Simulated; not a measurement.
# C3H8Se: single points with varied inputs

Aim: run C3H8Se under a spread of inputs, and see what each costs and gives.

Method: the settings change from run to run; program: unnamed code, Gaussian basis.

### 1 The relaxed structure

The structure was relaxed beforehand with PBE0-D4 in a triple-zeta def2 set.

SMILES `CC[Se]C`, 12 atoms, charge 0, spin multiplicity 1.

Atoms are counted from 1 here; the program's logs count them from 0.

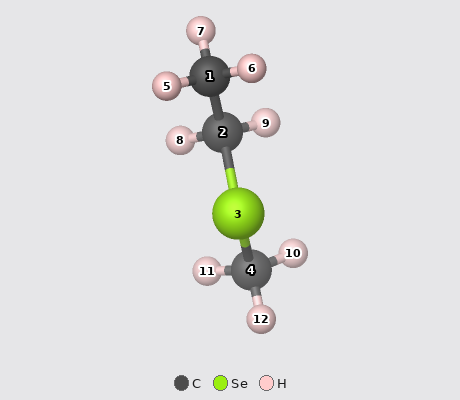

The structure; carbon dark grey, selenium green, hydrogen pink; atoms are numbered from 1 in the order of the file.

### 2 B2GP-PLYP/def2-SVP

Options: charge +1, multiplicity 2, relativity set to scalar, high accuracy.

in.yaml

```yaml
crystal:
  periodic: [false, false, false]
  atoms:
    - {symbol: C, position_ang: [0.584675, 1.766075, -0.836168]}
    - {symbol: C, position_ang: [0.402247, 0.561704, 0.062604]}
    - {symbol: Se, position_ang: [-0.895252, -0.670834, -0.717788]}
    - {symbol: C, position_ang: [-0.823742, -2.011807, 0.682749]}
    - {symbol: H, position_ang: [0.950019, 1.472670, -1.822846]}
    - {symbol: H, position_ang: [-0.355269, 2.305797, -0.971614]}
    - {symbol: H, position_ang: [1.309902, 2.459329, -0.402413]}
    - {symbol: H, position_ang: [1.340791, 0.019370, 0.192093]}
    - {symbol: H, position_ang: [0.032998, 0.855405, 1.047060]}
    - {symbol: H, position_ang: [-1.135774, -1.584053, 1.635007]}
    - {symbol: H, position_ang: [0.181722, -2.423645, 0.763710]}
    - {symbol: H, position_ang: [-1.515317, -2.805116, 0.401506]}
basis:
  gaussian: {orbitals: def2-SVP}
total_charge: 1
magnetization: {spin_polarized: true, initial_magnetization: 1}
hamiltonian: {xc: {name: B2GP-PLYP}, pseudopotentials: {relativity: scalar}}
accuracy: high
output: {forces: true}
```

On the command line:

```sh
> dft run in.yaml --threads 4 --pin off --events-out ev --progress --plain --max-ram 10444MiB
```

What it wrote (excerpt; [...] marks lines left out):

```text
Functional definition: B2GP-PLYP
  name "B2GP-PLYP"
  cite "Karton, Tarnopolsky, Lamère, Schatz & Martin, J. Phys. Chem. A 112, 12868 (2008) doi:10.1021/jp801805p"
  cite "Becke, Phys. Rev. A 38, 3098 (1988) doi:10.1103/PhysRevA.38.3098"
  cite "Lee, Yang & Parr, Phys. Rev. B 37, 785 (1988) doi:10.1103/PhysRevB.37.785"
[...]
2680 factors; integrals over basis functions are off by at most 2.1e-8 eV
[...]
mean field -69144.18954634 eV, -2541.0020982129 hartree, gradient 6.5e-8 eV, S^2 0.756811; 0 other end points of the search recorded, 0 dependent functions left out
12 core orbitals not correlated: weight in the atoms' cores, before any rotation towards them, 1.000 or more for the frozen orbitals, at most 0.000 for the correlated occupied ones
reference -69144.18956594 eV, -2541.0020989333 hartree; 18, 17 occupied and 84, 85 virtual orbitals, 2680 factors
second order -20.19140170 eV of doubles, -0.00000000 eV of singles
[...]
Total energy: -69151.45847055 eV, -2541.2692262507 hartree
Relativity: scalar
Atom 0 at     0.584675     1.766075    -0.836168 Å, force    -0.167104     0.026177    -0.279172 eV/Å
Atom 1 at     0.402247     0.561704     0.062604 Å, force     0.111864     0.601056    -0.422640 eV/Å
Atom 2 at    -0.895252    -0.670834    -0.717788 Å, force     0.342331    -0.197103     0.711957 eV/Å
Atom 3 at    -0.823742    -2.011807     0.682749 Å, force    -0.402457    -0.276223    -0.339976 eV/Å
Atom 4 at     0.950019     1.472670    -1.822846 Å, force     0.124425     0.009194    -0.138296 eV/Å
Atom 5 at    -0.355269     2.305797    -0.971614 Å, force    -0.103366     0.154314     0.010579 eV/Å
Atom 6 at     1.309902     2.459329    -0.402413 Å, force     0.088313     0.002219     0.132571 eV/Å
Atom 7 at     1.340791     0.019370     0.192093 Å, force     0.091886    -0.418317     0.056490 eV/Å
Atom 8 at     0.032998     0.855405     1.047060 Å, force    -0.261717    -0.193931     0.286673 eV/Å
Atom 9 at    -1.135774    -1.584053     1.635007 Å, force    -0.028537     0.335843     0.161623 eV/Å
Atom 10 at     0.181722    -2.423645     0.763710 Å, force     0.350831     0.093588    -0.089363 eV/Å
Atom 11 at    -1.515317    -2.805116     0.401506 Å, force    -0.146469    -0.136818    -0.090444 eV/Å
Dipole moment:     0.087632    -0.191230     0.318316 e Å
```

It took 28 s on 4 threads of Arm Neoverse V1, shared host; peak memory 0.98 GiB.

Largest force 0.814 eV/Å, ⟨S²⟩ 0.757.

### 3 revPBE/def2-mTZVPP

Options: atoms shaken by 0.08 Å, D3(BJ) with three-body dispersion.

in.yaml

```yaml
crystal:
  periodic: [false, false, false]
  atoms:
    - {symbol: C, position_ang: [0.584443, 1.812072, -0.790836]}
    - {symbol: C, position_ang: [0.441366, 0.611455, -0.151424]}
    - {symbol: Se, position_ang: [-0.839378, -0.699279, -0.795859]}
    - {symbol: C, position_ang: [-0.810746, -2.052274, 0.755076]}
    - {symbol: H, position_ang: [1.059848, 1.465132, -1.782287]}
    - {symbol: H, position_ang: [-0.248335, 2.409359, -0.850356]}
    - {symbol: H, position_ang: [1.270231, 2.594128, -0.405193]}
    - {symbol: H, position_ang: [1.429695, -0.181238, 0.240964]}
    - {symbol: H, position_ang: [-0.089217, 0.945888, 0.803007]}
    - {symbol: H, position_ang: [-1.242417, -1.551670, 1.549707]}
    - {symbol: H, position_ang: [0.104205, -2.490319, 0.768014]}
    - {symbol: H, position_ang: [-1.576148, -2.852674, 0.443696]}
basis:
  gaussian: {orbitals: def2-mTZVPP}
hamiltonian: {xc: {name: revPBE}, dispersion: d3bjatm}
```

Same command.

What it wrote:

```text
Functional definition: revPBE
  name "revPBE"
  cite "Zhang & Yang, Phys. Rev. Lett. 80, 890 (1998) doi:10.1103/PhysRevLett.80.890"
  cite "Perdew, Burke & Ernzerhof, Phys. Rev. Lett. 77, 3865 (1996) doi:10.1103/PhysRevLett.77.3865"
  parameter kappa = 1.245
  parameter beta = 0.06672455060314922
  exchange = pbe_x(kappa = kappa, mu = beta*pi^2/3)
  correlation = pbe_c(beta = beta)
1386 factors; their error is unknown
mean field evaluation 1: about -68567.1402 eV, gradient 8.5e1 eV
mean field evaluation 2: about -68533.7100 eV, gradient 1.3e2 eV
mean field evaluation 4: about -68583.2850 eV, gradient 1.3e1 eV
mean field evaluation 8: about -68583.6792 eV, gradient 2.2e-1 eV
mean field evaluation 16: about -68583.6278 eV, gradient 2.8e-4 eV
mean field -68583.62780805 eV, -2520.4018342931 hartree, gradient 7.3e-5 eV, S^2 0.000000; 0 other end points of the search recorded, 0 dependent functions left out
reference -68583.62785285 eV, -2520.4018359396 hartree; 30, 30 occupied and 103, 103 virtual orbitals, 1386 factors
Total energy: -68584.24326793 eV, -2520.4244520268 hartree
```

It took 1.1 s on 4 threads of Arm Neoverse V1, shared host; peak memory 0.48 GiB.

### 4 wPBEh/cc-pVTZ

Set apart from the defaults: high accuracy.

in.yaml

```yaml
crystal:
  periodic: [false, false, false]
  atoms:
    - {symbol: C, position_ang: [0.584675, 1.766075, -0.836168]}
    - {symbol: C, position_ang: [0.402247, 0.561704, 0.062604]}
    - {symbol: Se, position_ang: [-0.895252, -0.670834, -0.717788]}
    - {symbol: C, position_ang: [-0.823742, -2.011807, 0.682749]}
    - {symbol: H, position_ang: [0.950019, 1.472670, -1.822846]}
    - {symbol: H, position_ang: [-0.355269, 2.305797, -0.971614]}
    - {symbol: H, position_ang: [1.309902, 2.459329, -0.402413]}
    - {symbol: H, position_ang: [1.340791, 0.019370, 0.192093]}
    - {symbol: H, position_ang: [0.032998, 0.855405, 1.047060]}
    - {symbol: H, position_ang: [-1.135774, -1.584053, 1.635007]}
    - {symbol: H, position_ang: [0.181722, -2.423645, 0.763710]}
    - {symbol: H, position_ang: [-1.515317, -2.805116, 0.401506]}
basis:
  gaussian: {orbitals: cc-pVTZ}
hamiltonian: {xc: {name: wPBEh}}
accuracy: high
output: {forces: true}
```

Launched as before.

What it wrote (excerpt; [...] marks lines left out):

```text
Functional definition: wPBEh
  name "wPBEh"
  cite "Heyd, Scuseria & Ernzerhof, J. Chem. Phys. 118, 8207 (2003) doi:10.1063/1.1564060"
  cite "Krukau, Vydrov, Izmaylov & Scuseria, J. Chem. Phys. 125, 224106 (2006) doi:10.1063/1.2404663"
  cite "Heyd & Scuseria, J. Chem. Phys. 120, 7274 (2004) doi:10.1063/1.1668634"
  cite "Ernzerhof & Perdew, J. Chem. Phys. 109, 3313 (1998) doi:10.1063/1.476928"
  cite "Perdew, Burke & Ernzerhof, Phys. Rev. Lett. 77, 3865 (1996) doi:10.1103/PhysRevLett.77.3865"
  parent pbe
[...]
4402 factors; integrals over basis functions are off by at most 1.9e-8 eV
116 factors; integrals over basis functions are off by at most 1.6e-9 eV
[...]
mean field -68581.81970739 eV, -2520.3353878194 hartree, gradient 9.0e-8 eV, S^2 0.000000; 0 other end points of the search recorded, 0 dependent functions left out
[...]
Atom 2 at    -0.895252    -0.670834    -0.717788 Å, force    -0.050010    -0.003680    -0.072741 eV/Å
Atom 3 at    -0.823742    -2.011807     0.682749 Å, force    -0.004544    -0.076842     0.067672 eV/Å
Atom 4 at     0.950019     1.472670    -1.822846 Å, force    -0.011171     0.013130     0.029525 eV/Å
Atom 5 at    -0.355269     2.305797    -0.971614 Å, force     0.031183    -0.013744     0.002234 eV/Å
Atom 6 at     1.309902     2.459329    -0.402413 Å, force    -0.021615    -0.016313    -0.016938 eV/Å
Atom 7 at     1.340791     0.019370     0.192093 Å, force    -0.032585     0.021272    -0.001846 eV/Å
Atom 8 at     0.032998     0.855405     1.047060 Å, force     0.016579    -0.010488    -0.033980 eV/Å
Atom 9 at    -1.135774    -1.584053     1.635007 Å, force     0.009402    -0.018782    -0.029322 eV/Å
Atom 10 at     0.181722    -2.423645     0.763710 Å, force    -0.034636     0.009525     0.000426 eV/Å
Atom 11 at    -1.515317    -2.805116     0.401506 Å, force     0.024324     0.024012     0.013704 eV/Å
Dipole moment:     0.191313     0.019334     0.271259 e Å
```

Wall time 25 s (4 threads of Arm Neoverse V1, shared host); peak memory 1.9 GiB.

Largest force 0.102 eV/Å, dipole 1.60 D.

### 5 PBEsol/cc-pVDZ

Options: atoms shaken by 0.08 Å.

in.yaml

```yaml
crystal:
  periodic: [false, false, false]
  atoms:
    - {symbol: C, position_ang: [0.673647, 1.679977, -0.878972]}
    - {symbol: C, position_ang: [0.477021, 0.539258, 0.020688]}
    - {symbol: Se, position_ang: [-0.822138, -0.626120, -0.758829]}
    - {symbol: C, position_ang: [-0.837556, -1.970670, 0.834716]}
    - {symbol: H, position_ang: [1.087049, 1.587382, -1.806268]}
    - {symbol: H, position_ang: [-0.369884, 2.225883, -0.956163]}
    - {symbol: H, position_ang: [1.309634, 2.296003, -0.391542]}
    - {symbol: H, position_ang: [1.387726, 0.025492, 0.205276]}
    - {symbol: H, position_ang: [0.033022, 0.816581, 1.252941]}
    - {symbol: H, position_ang: [-1.139731, -1.598528, 1.678921]}
    - {symbol: H, position_ang: [0.245938, -2.312389, 0.775960]}
    - {symbol: H, position_ang: [-1.469310, -2.735871, 0.281123]}
basis:
  gaussian: {orbitals: cc-pVDZ}
hamiltonian: {xc: {name: PBEsol}}
output: {forces: true}
```

Same command.

What it wrote (excerpt; [...] marks lines left out):

```text
Functional definition: PBEsol
  name "PBEsol"
  cite "Perdew et al., Phys. Rev. Lett. 100, 136406 (2008) doi:10.1103/PhysRevLett.100.136406"
  cite "Perdew, Burke & Ernzerhof, Phys. Rev. Lett. 77, 3865 (1996) doi:10.1103/PhysRevLett.77.3865"
  parent pbesol
[...]
1388 factors; their error is unknown
[...]
mean field -68515.57394768 eV, -2517.9009010532 hartree, gradient 4.2e-5 eV, S^2 0.000000; 0 other end points of the search recorded, 0 dependent functions left out
[...]
reference -68515.57398169 eV, -2517.9009023031 hartree; 30, 30 occupied and 79, 79 virtual orbitals, 1388 factors
Total energy: -68515.57398169 eV, -2517.9009023031 hartree
Atom 0 at     0.673647     1.679977    -0.878972 Å, force    -5.311583     0.915731     1.720484 eV/Å
Atom 1 at     0.477021     0.539258     0.020688 Å, force    -2.210565     0.082620     3.208282 eV/Å
Atom 2 at    -0.822138    -0.626120    -0.758829 Å, force    -0.595311    -1.202550     1.151648 eV/Å
Atom 3 at    -0.837556    -1.970670     0.834716 Å, force     2.869866    -2.719784    -8.621170 eV/Å
Atom 4 at     1.087049     1.587382    -1.806268 Å, force     1.185547    -1.215163    -3.472379 eV/Å
Atom 5 at    -0.369884     2.225883    -0.956163 Å, force     1.664343    -0.536972    -0.203347 eV/Å
Atom 6 at     1.309634     2.296003    -0.391542 Å, force     2.528495     3.108371     2.002981 eV/Å
Atom 7 at     1.387726     0.025492     0.205276 Å, force     1.530787    -1.105056     0.309862 eV/Å
Atom 8 at     0.033022     0.816581     1.252941 Å, force     1.241625    -0.277864    -3.449515 eV/Å
Atom 9 at    -1.139731    -1.598528     1.678921 Å, force    -2.254683     2.573041     5.635045 eV/Å
Atom 10 at     0.245938    -2.312389     0.775960 Å, force    -0.949525     0.105927     0.538393 eV/Å
Atom 11 at    -1.469310    -2.735871     0.281123 Å, force     0.301004     0.271699     1.179715 eV/Å
Dipole moment:     0.209483     0.017209     0.198743 e Å
```

It took 1.2 s on 4 threads of Arm Neoverse V1, shared host; peak memory 0.48 GiB.

Largest force 9.485 eV/Å, dipole 1.39 D.

### 6 LC-wPBE/cc-pVTZ-DK

Set apart from the defaults: atoms shaken by 0.15 Å.

in.yaml

```yaml
crystal:
  periodic: [false, false, false]
  atoms:
    - {symbol: C, position_ang: [0.527784, 1.643986, -0.661289]}
    - {symbol: C, position_ang: [0.466688, 0.654141, 0.056880]}
    - {symbol: Se, position_ang: [-1.135507, -0.736173, -0.476512]}
    - {symbol: C, position_ang: [-0.751036, -1.970282, 0.751540]}
    - {symbol: H, position_ang: [1.028216, 1.334823, -1.997721]}
    - {symbol: H, position_ang: [-0.410857, 2.309069, -1.001351]}
    - {symbol: H, position_ang: [1.614010, 2.425090, -0.441185]}
    - {symbol: H, position_ang: [1.379357, -0.069412, 0.244960]}
    - {symbol: H, position_ang: [0.109567, 0.778431, 1.087041]}
    - {symbol: H, position_ang: [-0.985500, -1.755351, 1.713035]}
    - {symbol: H, position_ang: [0.048324, -2.433995, 0.984601]}
    - {symbol: H, position_ang: [-1.699155, -3.008017, 0.462779]}
basis:
  gaussian: {orbitals: cc-pVTZ-DK}
hamiltonian: {xc: {name: LC-wPBE}}
output: {forces: true}
```

Same command.

What it wrote (excerpt; [...] marks lines left out):

```text
Functional definition: LC-wPBE
  name "LC-wPBE"
  cite "Vydrov & Scuseria, J. Chem. Phys. 125, 234109 (2006) doi:10.1063/1.2409292"
  cite "Heyd & Scuseria, J. Chem. Phys. 120, 7274 (2004) doi:10.1063/1.1668634"
  cite "Ernzerhof & Perdew, J. Chem. Phys. 109, 3313 (1998) doi:10.1063/1.476928"
  cite "Perdew, Burke & Ernzerhof, Phys. Rev. Lett. 77, 3865 (1996) doi:10.1103/PhysRevLett.77.3865"
  parent pbe
[...]
1351 factors; their error is unknown
429 factors; integrals over basis functions are off by at most 2.5e-5 eV
[...]
mean field -69348.44794789 eV, -2548.5084560187 hartree, gradient 5.0e-5 eV, S^2 0.000000; 0 other end points of the search recorded, 0 dependent functions left out
[...]
reference -69348.44794790 eV, -2548.5084560190 hartree; 30, 30 occupied and 215, 215 virtual orbitals, 1351 factors
Total energy: -69348.44794790 eV, -2548.5084560190 hartree
Relativity: scalar
[...]
Atom 2 at    -1.135507    -0.736173    -0.476512 Å, force     1.512064     3.267708    -1.968217 eV/Å
Atom 3 at    -0.751036    -1.970282     0.751540 Å, force    -7.906313    -3.534381    -1.381984 eV/Å
Atom 4 at     1.028216     1.334823    -1.997721 Å, force    -1.668671     0.704640     3.924268 eV/Å
Atom 5 at    -0.410857     2.309069    -1.001351 Å, force     2.204505    -1.492661     1.446763 eV/Å
Atom 6 at     1.614010     2.425090    -0.441185 Å, force    -3.701731    -2.086778    -0.298130 eV/Å
Atom 7 at     1.379357    -0.069412     0.244960 Å, force    -1.600248     1.605344    -1.005277 eV/Å
Atom 8 at     0.109567     0.778431     1.087041 Å, force    -0.011409     0.488672    -0.100846 eV/Å
Atom 9 at    -0.985500    -1.755351     1.713035 Å, force    -1.829733     1.453823     2.993029 eV/Å
Atom 10 at     0.048324    -2.433995     0.984601 Å, force     6.596195    -3.329468    -0.357081 eV/Å
Atom 11 at    -1.699155    -3.008017     0.462779 Å, force     3.182098     3.286503     0.969304 eV/Å
Dipole moment:     0.222252     0.028009     0.310866 e Å
```

It took 3.9 s on 4 threads of Arm Neoverse V1, shared host; peak memory 0.48 GiB.

Largest force 21.551 eV/Å, dipole 1.84 D.

### 7 RPA/aug-cc-pVTZ

This run has charge +1, multiplicity 2, restricted open-shell orbitals, atoms shaken by 0.15 Å.

in.yaml

```yaml
crystal:
  periodic: [false, false, false]
  atoms:
    - {symbol: C, position_ang: [0.362405, 1.713174, -0.759264]}
    - {symbol: C, position_ang: [0.259429, 0.452319, 0.243423]}
    - {symbol: Se, position_ang: [-0.728061, -0.694094, -0.755478]}
    - {symbol: C, position_ang: [-0.840111, -2.095511, 0.766616]}
    - {symbol: H, position_ang: [1.173754, 1.582479, -1.672755]}
    - {symbol: H, position_ang: [-0.409409, 2.350308, -1.002613]}
    - {symbol: H, position_ang: [1.164424, 2.455425, -0.312355]}
    - {symbol: H, position_ang: [1.326432, 0.025182, 0.191090]}
    - {symbol: H, position_ang: [0.053062, 0.978470, 0.902331]}
    - {symbol: H, position_ang: [-1.177704, -1.654772, 1.499619]}
    - {symbol: H, position_ang: [0.016165, -2.491215, 0.808330]}
    - {symbol: H, position_ang: [-1.356424, -2.870570, 0.582552]}
basis:
  gaussian: {orbitals: aug-cc-pVTZ}
total_charge: 1
magnetization: {spin_polarized: false, initial_magnetization: 1}
hamiltonian: {xc: {name: HF}}
correlation: {method: rpa}
```

The command is unchanged.

What it wrote:

```text
Functional definition: HF
  name "HF"
  cite "Fock, Z. Phys. 61, 126 (1930) doi:10.1007/BF01340294"
  parent pbe
  exchange = exact_x
  correlation = 0
2147 factors; integrals over basis functions are off by at most 9.0e-4 eV
mean field evaluation 1: about -68503.1578 eV, gradient 5.5e1 eV
mean field evaluation 2: about -68503.1586 eV, gradient 5.5e1 eV
mean field evaluation 4: about -68510.7425 eV, gradient 4.9e0 eV
mean field evaluation 8: about -68510.8421 eV, gradient 1.2e-1 eV
mean field -68510.84221828 eV, -2517.7270132052 hartree, gradient 1.7e-6 eV, S^2 0.750000; 0 other end points of the search recorded, 0 dependent functions left out
mean field evaluation 16: about -68510.8708 eV, gradient 3.3e0 eV
12 core orbitals not correlated: weight in the atoms' cores, before any rotation towards them, 1.000 or more for the frozen orbitals, at most 0.000 for the correlated occupied ones
reference -68510.84221828 eV, -2517.7270132052 hartree; 18, 17 occupied and 351, 352 virtual orbitals, 2147 factors
Total energy: -68535.92498944 eV, -2518.6487880435 hartree
```

Wall time 37 s (4 threads of Arm Neoverse V1, shared host); peak memory 2 GiB.

### 8 r2SCAN50/def2-TZVPD

Options: D4 dispersion, high accuracy.

in.yaml

```yaml
crystal:
  periodic: [false, false, false]
  atoms:
    - {symbol: C, position_ang: [0.584675, 1.766075, -0.836168]}
    - {symbol: C, position_ang: [0.402247, 0.561704, 0.062604]}
    - {symbol: Se, position_ang: [-0.895252, -0.670834, -0.717788]}
    - {symbol: C, position_ang: [-0.823742, -2.011807, 0.682749]}
    - {symbol: H, position_ang: [0.950019, 1.472670, -1.822846]}
    - {symbol: H, position_ang: [-0.355269, 2.305797, -0.971614]}
    - {symbol: H, position_ang: [1.309902, 2.459329, -0.402413]}
    - {symbol: H, position_ang: [1.340791, 0.019370, 0.192093]}
    - {symbol: H, position_ang: [0.032998, 0.855405, 1.047060]}
    - {symbol: H, position_ang: [-1.135774, -1.584053, 1.635007]}
    - {symbol: H, position_ang: [0.181722, -2.423645, 0.763710]}
    - {symbol: H, position_ang: [-1.515317, -2.805116, 0.401506]}
basis:
  gaussian: {orbitals: def2-TZVPD}
hamiltonian: {xc: {name: r2SCAN50}, dispersion: d4}
accuracy: high
output: {forces: true}
```

The command is unchanged.

What it wrote (excerpt; [...] marks lines left out):

```text
Functional definition: r2SCAN50
  name "r2SCAN50"
  cite "Bursch, Neugebauer, Ehlert & Grimme, J. Chem. Phys. 156, 134105 (2022) doi:10.1063/5.0086040"
  cite "Furness, Kaplan, Ning, Perdew & Sun, J. Phys. Chem. Lett. 11, 8208 (2020) doi:10.1021/acs.jpclett.0c02405"
  cite "Furness, Kaplan, Ning, Perdew & Sun, J. Phys. Chem. Lett. 11, 9248 (2020) doi:10.1021/acs.jpclett.0c03077"
  parent r2scan
[...]
3965 factors; integrals over basis functions are off by at most 4.8e-9 eV
[...]
mean field -68589.35049317 eV, -2520.6121390926 hartree, gradient 5.7e-8 eV, S^2 0.000000; 0 other end points of the search recorded, 0 dependent functions left out
[...]
reference -68589.35049411 eV, -2520.6121391268 hartree; 30, 30 occupied and 210, 210 virtual orbitals, 3965 factors
Total energy: -68589.42161459 eV, -2520.6147527563 hartree
[...]
Atom 2 at    -0.895252    -0.670834    -0.717788 Å, force     0.241565    -0.004428     0.370042 eV/Å
Atom 3 at    -0.823742    -2.011807     0.682749 Å, force    -0.013135    -0.024435     0.004141 eV/Å
Atom 4 at     0.950019     1.472670    -1.822846 Å, force    -0.106645     0.068760     0.286919 eV/Å
Atom 5 at    -0.355269     2.305797    -0.971614 Å, force     0.261784    -0.166300     0.046932 eV/Å
Atom 6 at     1.309902     2.459329    -0.402413 Å, force    -0.205073    -0.205382    -0.113332 eV/Å
Atom 7 at     1.340791     0.019370     0.192093 Å, force    -0.280575     0.156480    -0.047910 eV/Å
Atom 8 at     0.032998     0.855405     1.047060 Å, force     0.100091    -0.087217    -0.296855 eV/Å
Atom 9 at    -1.135774    -1.584053     1.635007 Å, force     0.090760    -0.109455    -0.290318 eV/Å
Atom 10 at     0.181722    -2.423645     0.763710 Å, force    -0.291566     0.134345    -0.036911 eV/Å
Atom 11 at    -1.515317    -2.805116     0.401506 Å, force     0.200119     0.231476     0.079595 eV/Å
Dipole moment:     0.203011     0.020915     0.287456 e Å
```

It took 32 s on 4 threads of Arm Neoverse V1, shared host; peak memory 1.8 GiB.

Largest force 0.442 eV/Å, dipole 1.69 D.

(Part 1 of 2 ends here.)
